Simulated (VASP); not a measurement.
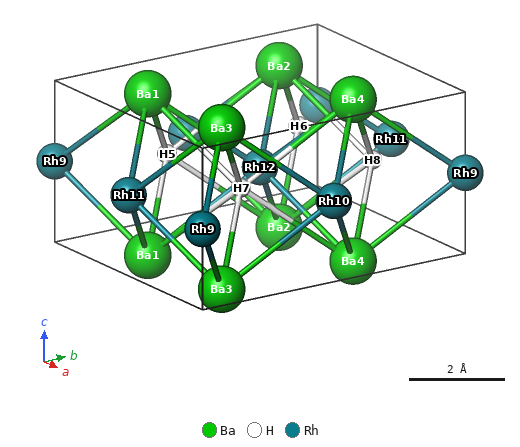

*The structure as given in the input (ball-and-stick view of the cell of the calculation, seen slightly off an axis; atoms are numbered from 1 in the order of the input).*

# Molecular dynamics of BaRhH (part 1 of 7)

- system: BaRhH (P-6m2, 12 atoms in the cell)
- method: Kohn-Sham DFT of a periodic cell, PBE with rVV10, DFT+U, VASP PAW PBE potentials, recommended, no spin polarisation (VASP 6.6.1)

The structure was made by swapping elements on the sites of another compound; it need not be a known phase.

**INCAR**
```
SYSTEM = BaHRh
PREC = Normal
ENCUT = 420
EDIFF = 1E-5
ISMEAR = 0
SIGMA = 0.01
LREAL = Auto
LASPH = .TRUE.
NELM = 80
ALGO = Fast
ISIF = 2
LWAVE = .FALSE.
LCHARG = .FALSE.
LMAXMIX = 4
LDAU = .TRUE.
LDAUTYPE = 2
LDAUL = -1 -1 2
LDAUU = 0 0 4.5
LDAUJ = 0 0 0
LDAUPRINT = 1
GGA = PE
LUSE_VDW = .TRUE.
IVDW_NL = 2
BPARAM = 10.0
CPARAM = 0.0093
IBRION = 0
NSW = 50
POTIM = 0.5
TEBEG = 1000
TEEND = 1000
ISYM = 0
NELMIN = 4
RANDOM_SEED = 619254 0 0
MDALGO = 2
SMASS = 0
```

**KPOINTS**
```
regular mesh
0
G
  2 2 3
  0 0 0
```

**POSCAR**
```
BaHRh
1.0
    8.8164683600      0.0000000000      0.0000000000
   -4.4082341800      7.6352855600      0.0000000000
    0.0000000000      0.0000000000      3.4781921800
Ba H Rh
4 4 4
Direct
    0.3333333350      0.1666666650      0.0000000000
    0.3333333350      0.6666666650      0.0000000000
    0.8333333350      0.1666666650      0.0000000000
    0.8333333350      0.6666666650      0.0000000000
    0.1666666650      0.3333333350      0.5000000000
    0.1666666650      0.8333333350      0.5000000000
    0.6666666650      0.3333333350      0.5000000000
    0.6666666650      0.8333333350      0.5000000000
    0.0000000000      0.0000000000      0.5000000000
    0.0000000000      0.5000000000      0.5000000000
    0.5000000000      0.0000000000      0.5000000000
    0.5000000000      0.5000000000      0.5000000000
```

Hardware: 1 thread of Intel Xeon (Granite Rapids), 192 GiB of memory available, shared host.

Launched with:
```bash
cat potpaw_PBE.64/Ba_sv/POTCAR potpaw_PBE.64/H/POTCAR potpaw_PBE.64/Rh_pv/POTCAR > POTCAR
mpirun -np 1 vasp_std > vasp.out
```

**OSZICAR**
```
N       E                     dE             d eps       ncg     rms          rms(c)
DAV:   1     0.909464951937E+03    0.90946E+03   -0.52196E+04  1144   0.138E+03
DAV:   2     0.347211355615E+02   -0.87474E+03   -0.84955E+03  1176   0.382E+02
DAV:   3    -0.252298750318E+02   -0.59951E+02   -0.58458E+02  1298   0.904E+01
DAV:   4    -0.279339311633E+02   -0.27041E+01   -0.26912E+01  1432   0.153E+01
DAV:   5    -0.279887513615E+02   -0.54820E-01   -0.54796E-01  1248   0.231E+00    0.122E+01
RMM:   6    -0.274514659811E+02    0.53729E+00   -0.56235E+00   999   0.884E+00    0.104E+01
RMM:   7    -0.273372171972E+02    0.11425E+00   -0.12381E+00  1041   0.485E+00    0.499E+00
RMM:   8    -0.273967427849E+02   -0.59526E-01   -0.54923E-01  1202   0.226E+00    0.510E-01
RMM:   9    -0.274043595216E+02   -0.76167E-02   -0.98787E-02  1286   0.856E-01    0.424E-01
RMM:  10    -0.274044152370E+02   -0.55715E-04   -0.26493E-02  1113   0.606E-01    0.212E-01
RMM:  11    -0.274054917727E+02   -0.10765E-02   -0.84185E-03  1232   0.254E-01    0.158E-01
RMM:  12    -0.274056841458E+02   -0.19237E-03   -0.58874E-03  1150   0.261E-01    0.974E-02
RMM:  13    -0.274057060425E+02   -0.21897E-04   -0.15368E-03  1229   0.129E-01    0.293E-02
RMM:  14    -0.274057563872E+02   -0.50345E-04   -0.57690E-04  1219   0.577E-02    0.181E-02
RMM:  15    -0.274057751007E+02   -0.18714E-04   -0.16138E-04  1056   0.295E-02    0.127E-02
RMM:  16    -0.274057784426E+02   -0.33419E-05   -0.49958E-05   770   0.159E-02
      1 T=  1000. E= -.25983909E+02 F= -.27405778E+02 E0= -.27405778E+02  EK= 0.14219E+01 SP= 0.00E+00 SK= 0.00E+00
       N       E                     dE             d eps       ncg     rms          rms(c)
DAV:   1    -0.274048046986E+02    0.97040E-03   -0.10737E+00  1092   0.543E+00    0.199E-01
RMM:   2    -0.274067665802E+02   -0.19619E-02   -0.27610E-02   995   0.892E-01    0.832E-02
RMM:   3    -0.274068167420E+02   -0.50162E-04   -0.34065E-03  1027   0.247E-01    0.481E-02
RMM:   4    -0.274068975611E+02   -0.80819E-04   -0.10447E-03  1267   0.102E-01    0.411E-02
RMM:   5    -0.274068945857E+02    0.29754E-05   -0.23420E-04  1020   0.563E-02    0.171E-02
RMM:   6    -0.274068996948E+02   -0.51091E-05   -0.67113E-05   950   0.262E-02
      2 T=  1001. E= -.25983951E+02 F= -.27406900E+02 E0= -.27406900E+02  EK= 0.14229E+01 SP= 0.93E-08 SK= 0.49E-14
       N       E                     dE             d eps       ncg     rms          rms(c)
DAV:   1    -0.274100803102E+02   -0.31857E-02   -0.14972E-02  1208   0.178E+00    0.260E-02
RMM:   2    -0.274103238624E+02   -0.24355E-03   -0.24449E-03   932   0.156E-01    0.118E-02
RMM:   3    -0.274103479045E+02   -0.24042E-04   -0.28246E-04   875   0.430E-02    0.122E-02
RMM:   4    -0.274103538929E+02   -0.59883E-05   -0.67364E-05   709   0.169E-02
      3 T=  1003. E= -.25984042E+02 F= -.27410354E+02 E0= -.27410354E+02  EK= 0.14263E+01 SP= 0.27E-04 SK= 0.41E-07
       N       E                     dE             d eps       ncg     rms          rms(c)
DAV:   1    -0.274161792031E+02   -0.58313E-02   -0.67017E-03  1440   0.169E+00    0.263E-02
RMM:   2    -0.274162360966E+02   -0.56894E-04   -0.60459E-04   967   0.873E-02    0.173E-02
RMM:   3    -0.274162445334E+02   -0.84368E-05   -0.90700E-05   833   0.268E-02    0.120E-02
RMM:   4    -0.274162459687E+02   -0.14353E-05   -0.21487E-05   645   0.135E-02
      4 T=  1007. E= -.25984057E+02 F= -.27416246E+02 E0= -.27416246E+02  EK= 0.14320E+01 SP= 0.16E-03 SK= 0.68E-06
       N       E                     dE             d eps       ncg     rms          rms(c)
DAV:   1    -0.274245154226E+02   -0.82709E-02   -0.90995E-03  1220   0.172E+00    0.401E-02
RMM:   2    -0.274246819529E+02   -0.16653E-03   -0.17795E-03   933   0.136E-01    0.242E-02
RMM:   3    -0.274246999477E+02   -0.17995E-04   -0.18548E-04   818   0.365E-02    0.155E-02
RMM:   4    -0.274247039024E+02   -0.39547E-05   -0.40403E-05   711   0.162E-02
      5 T=  1013. E= -.25984011E+02 F= -.27424704E+02 E0= -.27424704E+02  EK= 0.14401E+01 SP= 0.55E-03 SK= 0.44E-05
       N       E                     dE             d eps       ncg     rms          rms(c)
DAV:   1    -0.274357379363E+02   -0.11038E-01   -0.69934E-03  1452   0.170E+00    0.208E-02
RMM:   2    -0.274358687247E+02   -0.13079E-03   -0.13725E-03   922   0.126E-01    0.149E-02
RMM:   3    -0.274358821598E+02   -0.13435E-04   -0.16549E-04   800   0.320E-02    0.928E-03
RMM:   4    -0.274358850834E+02   -0.29237E-05   -0.31017E-05   662   0.128E-02
      6 T=  1020. E= -.25983971E+02 F= -.27435885E+02 E0= -.27435885E+02  EK= 0.14505E+01 SP= 0.14E-02 SK= 0.18E-04
       N       E                     dE             d eps       ncg     rms          rms(c)
DAV:   1    -0.274498898497E+02   -0.14008E-01   -0.72114E-03  1446   0.170E+00    0.189E-02
RMM:   2    -0.274500009685E+02   -0.11112E-03   -0.11318E-03   915   0.116E-01    0.186E-02
RMM:   3    -0.274500085629E+02   -0.75944E-05   -0.12708E-04   787   0.296E-02    0.104E-02
RMM:   4    -0.274500098602E+02   -0.12974E-05   -0.20720E-05   631   0.106E-02
      7 T=  1029. E= -.25983969E+02 F= -.27450010E+02 E0= -.27450010E+02  EK= 0.14631E+01 SP= 0.29E-02 SK= 0.55E-04
       N       E                     dE             d eps       ncg     rms          rms(c)
DAV:   1    -0.274672101262E+02   -0.17202E-01   -0.70346E-03  1298   0.170E+00    0.215E-02
RMM:   2    -0.274673073964E+02   -0.97270E-04   -0.10001E-03   930   0.114E-01    0.171E-02
RMM:   3    -0.274673139929E+02   -0.65965E-05   -0.11831E-04   780   0.277E-02    0.864E-03
RMM:   4    -0.274673160364E+02   -0.20435E-05   -0.23294E-05   643   0.105E-02
      8 T=  1039. E= -.25983969E+02 F= -.27467316E+02 E0= -.27467316E+02  EK= 0.14777E+01 SP= 0.55E-02 SK= 0.14E-03
       N       E                     dE             d eps       ncg     rms          rms(c)
DAV:   1    -0.274880183732E+02   -0.20704E-01   -0.82116E-03  1246   0.170E+00    0.264E-02
RMM:   2    -0.274881072271E+02   -0.88854E-04   -0.95392E-04   930   0.112E-01    0.149E-02
RMM:   3    -0.274881137322E+02   -0.65051E-05   -0.10724E-04   773   0.287E-02    0.463E-03
RMM:   4    -0.274881151470E+02   -0.14148E-05   -0.19812E-05   616   0.106E-02
      9 T=  1051. E= -.25983952E+02 F= -.27488115E+02 E0= -.27488115E+02  EK= 0.14944E+01 SP= 0.94E-02 SK= 0.32E-03
       N       E                     dE             d eps       ncg     rms          rms(c)
DAV:   1    -0.275126543873E+02   -0.24541E-01   -0.78067E-03  1280   0.170E+00    0.129E-02
RMM:   2    -0.275127393944E+02   -0.85007E-04   -0.86000E-04   942   0.103E-01    0.133E-02
RMM:   3    -0.275127454045E+02   -0.60101E-05   -0.89434E-05   766   0.241E-02    0.765E-03
RMM:   4    -0.275127466510E+02   -0.12466E-05   -0.15824E-05   607   0.899E-03
     10 T=  1064. E= -.25983933E+02 F= -.27512747E+02 E0= -.27512747E+02  EK= 0.15130E+01 SP= 0.15E-01 SK= 0.65E-03
       N       E                     dE             d eps       ncg     rms          rms(c)
DAV:   1    -0.275414778537E+02   -0.28732E-01   -0.81877E-03  1246   0.170E+00    0.118E-02
RMM:   2    -0.275415596041E+02   -0.81750E-04   -0.82348E-04   922   0.103E-01    0.136E-02
RMM:   3    -0.275415666168E+02   -0.70127E-05   -0.85338E-05   735   0.233E-02    0.955E-03
RMM:   4    -0.275415678511E+02   -0.12343E-05   -0.13606E-05   578   0.862E-03
     11 T=  1078. E= -.25983905E+02 F= -.27541568E+02 E0= -.27541568E+02  EK= 0.15333E+01 SP= 0.23E-01 SK= 0.12E-02
       N       E                     dE             d eps       ncg     rms          rms(c)
DAV:   1    -0.275749076648E+02   -0.33341E-01   -0.81843E-03  1324   0.170E+00    0.159E-02
RMM:   2    -0.275749928802E+02   -0.85215E-04   -0.85585E-04   924   0.103E-01    0.984E-03
RMM:   3    -0.275749991352E+02   -0.62551E-05   -0.79993E-05   737   0.230E-02    0.442E-03
RMM:   4    -0.275750000198E+02   -0.88461E-06   -0.13205E-05   587   0.849E-03
     12 T=  1094. E= -.25983877E+02 F= -.27575000E+02 E0= -.27575000E+02  EK= 0.15551E+01 SP= 0.34E-01 SK= 0.21E-02
       N       E                     dE             d eps       ncg     rms          rms(c)
DAV:   1    -0.276134305358E+02   -0.38431E-01   -0.87471E-03  1204   0.170E+00    0.185E-02
RMM:   2    -0.276135135758E+02   -0.83040E-04   -0.86431E-04   944   0.109E-01    0.152E-02
RMM:   3    -0.276135178834E+02   -0.43076E-05   -0.71655E-05   721   0.252E-02    0.808E-03
RMM:   4    -0.276135190520E+02   -0.11686E-05   -0.14090E-05   601   0.936E-03
     13 T=  1110. E= -.25983804E+02 F= -.27613519E+02 E0= -.27613419E+02  EK= 0.15782E+01 SP= 0.48E-01 SK= 0.36E-02
       N       E                     dE             d eps       ncg     rms          rms(c)
DAV:   1    -0.276595427789E+02   -0.46025E-01   -0.94205E-03  1302   0.170E+00    0.237E-01
RMM:   2    -0.276598852188E+02   -0.34244E-03   -0.49251E-03   992   0.258E-01    0.188E-01
RMM:   3    -0.276593805695E+02    0.50465E-03   -0.16579E-03   960   0.169E-01    0.102E-01
RMM:   4    -0.276594461338E+02   -0.65564E-04   -0.30556E-04   915   0.640E-02    0.677E-02
RMM:   5    -0.276595297009E+02   -0.83567E-04   -0.20889E-04   892   0.510E-02    0.433E-02
RMM:   6    -0.276596099962E+02   -0.80295E-04   -0.19860E-04   977   0.416E-02    0.307E-02
RMM:   7    -0.276596603667E+02   -0.50370E-04   -0.13880E-04  1012   0.355E-02    0.146E-02
RMM:   8    -0.276596839033E+02   -0.23537E-04   -0.75306E-05   897   0.263E-02    0.876E-03
RMM:   9    -0.276596882080E+02   -0.43048E-05   -0.24192E-05   610   0.138E-02
     14 T=  1129. E= -.25983388E+02 F= -.27659688E+02 E0= -.27659088E+02  EK= 0.16048E+01 SP= 0.66E-01 SK= 0.57E-02
       N       E                     dE             d eps       ncg     rms          rms(c)
DAV:   1    -0.277169793159E+02   -0.57295E-01   -0.32850E-02  1342   0.182E+00    0.549E-01
RMM:   2    -0.277234615711E+02   -0.64823E-02   -0.37814E-02   992   0.607E-01    0.763E-01
RMM:   3    -0.277136344904E+02    0.98271E-02   -0.16027E-02   992   0.518E-01    0.236E-01
RMM:   4    -0.277147202759E+02   -0.10858E-02   -0.29057E-03   993   0.181E-01    0.149E-01
RMM:   5    -0.277153482228E+02   -0.62795E-03   -0.15372E-03  1030   0.130E-01    0.114E-01
RMM:   6    -0.277156134197E+02   -0.26520E-03   -0.83412E-04   982   0.100E-01    0.510E-02
RMM:   7    -0.277157377188E+02   -0.12430E-03   -0.37214E-04  1031   0.550E-02    0.291E-02
RMM:   8    -0.277157871613E+02   -0.49442E-04   -0.16053E-04   967   0.355E-02    0.144E-02
RMM:   9    -0.277157950803E+02   -0.79190E-05   -0.55155E-05   831   0.203E-02
     15 T=  1150. E= -.25983766E+02 F= -.27715795E+02 E0= -.27715325E+02  EK= 0.16350E+01 SP= 0.88E-01 SK= 0.88E-02
       N       E                     dE             d eps       ncg     rms          rms(c)
DAV:   1    -0.277789722137E+02   -0.63185E-01   -0.12527E-02  1426   0.173E+00    0.181E-01
RMM:   2    -0.277790534888E+02   -0.81275E-04   -0.43217E-03   992   0.236E-01    0.197E-01
RMM:   3    -0.277786628707E+02    0.39062E-03   -0.13328E-03   934   0.151E-01    0.867E-02
RMM:   4    -0.277787248552E+02   -0.61984E-04   -0.29621E-04   941   0.654E-02    0.494E-02
RMM:   5    -0.277787765946E+02   -0.51739E-04   -0.15673E-04   871   0.447E-02    0.293E-02
RMM:   6    -0.277787974053E+02   -0.20811E-04   -0.82455E-05   868   0.271E-02    0.205E-02
RMM:   7    -0.277788122208E+02   -0.14816E-04   -0.37007E-05   735   0.193E-02    0.809E-03
RMM:   8    -0.277788166176E+02   -0.43969E-05   -0.11605E-05   481   0.106E-02
     16 T=  1172. E= -.25983785E+02 F= -.27778817E+02 E0= -.27778340E+02  EK= 0.16658E+01 SP= 0.12E+00 SK= 0.13E-01
       N       E                     dE             d eps       ncg     rms          rms(c)
DAV:   1    -0.278487342122E+02   -0.69922E-01   -0.12299E-02  1402   0.171E+00    0.598E-02
RMM:   2    -0.278488901941E+02   -0.15598E-03   -0.14909E-03   933   0.147E-01    0.401E-02
RMM:   3    -0.278489293253E+02   -0.39131E-04   -0.22607E-04   964   0.510E-02    0.369E-02
RMM:   4    -0.278489457915E+02   -0.16466E-04   -0.79452E-05   921   0.273E-02    0.226E-02
RMM:   5    -0.278489726340E+02   -0.26843E-04   -0.38725E-05   759   0.198E-02    0.150E-02
RMM:   6    -0.278489875169E+02   -0.14883E-04   -0.28945E-05   663   0.163E-02    0.901E-03
RMM:   7    -0.278489906826E+02   -0.31657E-05   -0.10188E-05   500   0.953E-03
     17 T=  1193. E= -.25983829E+02 F= -.27848991E+02 E0= -.27848409E+02  EK= 0.16961E+01 SP= 0.15E+00 SK= 0.19E-01
       N       E                     dE             d eps       ncg     rms          rms(c)
DAV:   1    -0.279265189472E+02   -0.77531E-01   -0.13639E-02  1222   0.171E+00    0.471E-02
RMM:   2    -0.279268039644E+02   -0.28502E-03   -0.16043E-03   940   0.146E-01    0.110E-01
RMM:   3    -0.279266438331E+02    0.16013E-03   -0.22178E-04   819   0.606E-02    0.203E-02
RMM:   4    -0.279266541934E+02   -0.10360E-04   -0.43757E-05   751   0.181E-02    0.189E-02
RMM:   5    -0.279266587939E+02   -0.46005E-05   -0.10904E-05   532   0.106E-02
     18 T=  1213. E= -.25983906E+02 F= -.27926659E+02 E0= -.27925919E+02  EK= 0.17250E+01 SP= 0.19E+00 SK= 0.28E-01
       N       E                     dE             d eps       ncg     rms          rms(c)
DAV:   1    -0.280118709294E+02   -0.85217E-01   -0.16709E-02  1254   0.174E+00    0.614E-02
RMM:   2    -0.280123387859E+02   -0.46786E-03   -0.21689E-03   936   0.170E-01    0.148E-01
RMM:   3    -0.280119793012E+02    0.35948E-03   -0.41658E-04   893   0.844E-02    0.153E-02
RMM:   4    -0.280119920831E+02   -0.12782E-04   -0.74148E-05   846   0.207E-02    0.135E-02
RMM:   5    -0.280119964560E+02   -0.43728E-05   -0.13807E-05   558   0.103E-02
     19 T=  1232. E= -.25984055E+02 F= -.28011996E+02 E0= -.28011355E+02  EK= 0.17515E+01 SP= 0.24E+00 SK= 0.38E-01
       N       E                     dE             d eps       ncg     rms          rms(c)
DAV:   1    -0.281038487659E+02   -0.91857E-01   -0.19092E-02  1290   0.172E+00    0.126E-01
RMM:   2    -0.281045001680E+02   -0.65140E-03   -0.46634E-03   992   0.245E-01    0.189E-01
RMM:   3    -0.281039773852E+02    0.52278E-03   -0.10896E-03   954   0.140E-01    0.559E-02
RMM:   4    -0.281040578112E+02   -0.80426E-04   -0.23540E-04   892   0.517E-02    0.447E-02
RMM:   5    -0.281041090480E+02   -0.51237E-04   -0.11847E-04   892   0.390E-02    0.258E-02
RMM:   6    -0.281041455257E+02   -0.36478E-04   -0.11400E-04   925   0.331E-02    0.125E-02
RMM:   7    -0.281041524678E+02   -0.69421E-05   -0.38863E-05   720   0.182E-02
     20 T=  1248. E= -.25984227E+02 F= -.28104152E+02 E0= -.28103676E+02  EK= 0.17738E+01 SP= 0.29E+00 SK= 0.52E-01
       N       E                     dE             d eps       ncg     rms          rms(c)
DAV:   1    -0.282009379679E+02   -0.96792E-01   -0.16550E-02  1296   0.167E+00    0.444E-02
RMM:   2    -0.282011466765E+02   -0.20871E-03   -0.19060E-03   916   0.152E-01    0.584E-02
RMM:   3    -0.282011090235E+02    0.37653E-04   -0.20805E-04   829   0.553E-02    0.231E-02
RMM:   4    -0.282011194386E+02   -0.10415E-04   -0.58226E-05   801   0.204E-02    0.166E-02
RMM:   5    -0.282011259066E+02   -0.64680E-05   -0.17730E-05   574   0.128E-02
     21 T=  1258. E= -.25984368E+02 F= -.28201126E+02 E0= -.28200656E+02  EK= 0.17893E+01 SP= 0.36E+00 SK= 0.68E-01
       N       E                     dE             d eps       ncg     rms          rms(c)
DAV:   1    -0.283000957921E+02   -0.98976E-01   -0.16753E-02  1296   0.166E+00    0.602E-02
RMM:   2    -0.283004142506E+02   -0.31846E-03   -0.25639E-03   960   0.181E-01    0.860E-02
RMM:   3    -0.283003189587E+02    0.95292E-04   -0.36331E-04   863   0.754E-02    0.283E-02
RMM:   4    -0.283003451436E+02   -0.26185E-04   -0.10217E-04   890   0.282E-02    0.222E-02
RMM:   5    -0.283003651756E+02   -0.20032E-04   -0.39888E-05   766   0.188E-02    0.149E-02
RMM:   6    -0.283003768579E+02   -0.11682E-04   -0.26558E-05   682   0.160E-02    0.524E-03
RMM:   7    -0.283003793013E+02   -0.24434E-05   -0.93004E-06   478   0.926E-03
     22 T=  1262. E= -.25984592E+02 F= -.28300379E+02 E0= -.28299909E+02  EK= 0.17950E+01 SP= 0.43E+00 SK= 0.88E-01
       N       E                     dE             d eps       ncg     rms          rms(c)
DAV:   1    -0.283981058189E+02   -0.97729E-01   -0.18061E-02  1230   0.165E+00    0.287E-02
RMM:   2    -0.283983158245E+02   -0.21001E-03   -0.19884E-03   905   0.147E-01    0.193E-02
```

Time and hardware: the VASP run behind this (12 atoms in its input) took 27 min on one MPI rank of Intel Xeon 6975P-C (Granite Rapids). The machine was shared, so the time is rough.
